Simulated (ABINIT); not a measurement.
# Neighbours in RbBr, shell by shell

RbBr (space group Fm3̄m, No. 225), with a = 6.861 Å. Cell and atoms were relaxed with PBEsol in ABINIT.

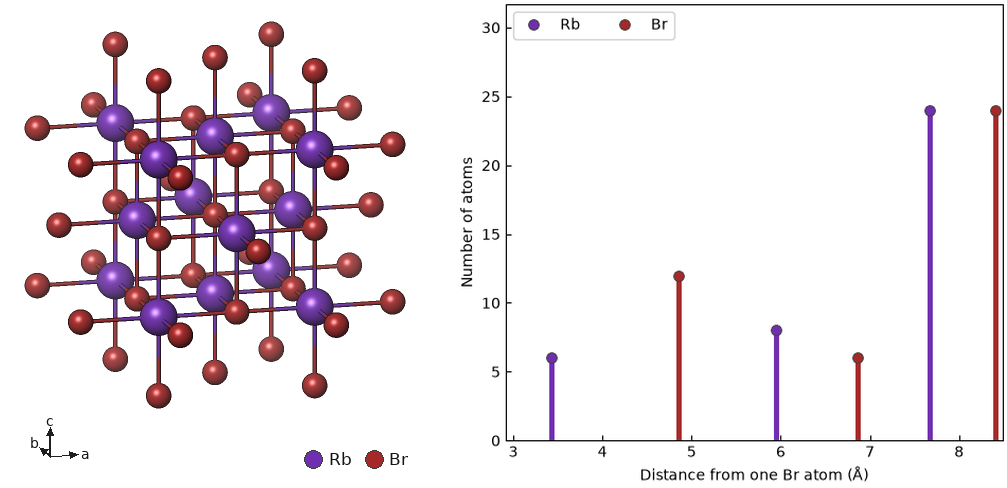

Counting outward from one Br, the atoms come in shells: 6 Rb at 3.43 Å, 12 Br at 4.85 Å, 8 Rb at 5.94 Å and 6 Br at 6.86 Å. These are the distances at which a pair distribution function of the crystal peaks. The nearest other Br atoms lie 4.85 Å away, 1.41 times as far as the first shell.

```
distance (Å)  element  atoms
       3.430       Rb      6
       4.851       Br     12
       5.941       Rb      8
       6.861       Br      6
       7.670       Rb     24
       8.402       Br     24
```

The run (ABINIT, relax cell and atoms, PBEsol, RbBr, 2 atoms, k-mesh 4×4×4, cutoff 544.2 eV) took 12 s on 4 MPI ranks of Arm Neoverse V2, shared host.
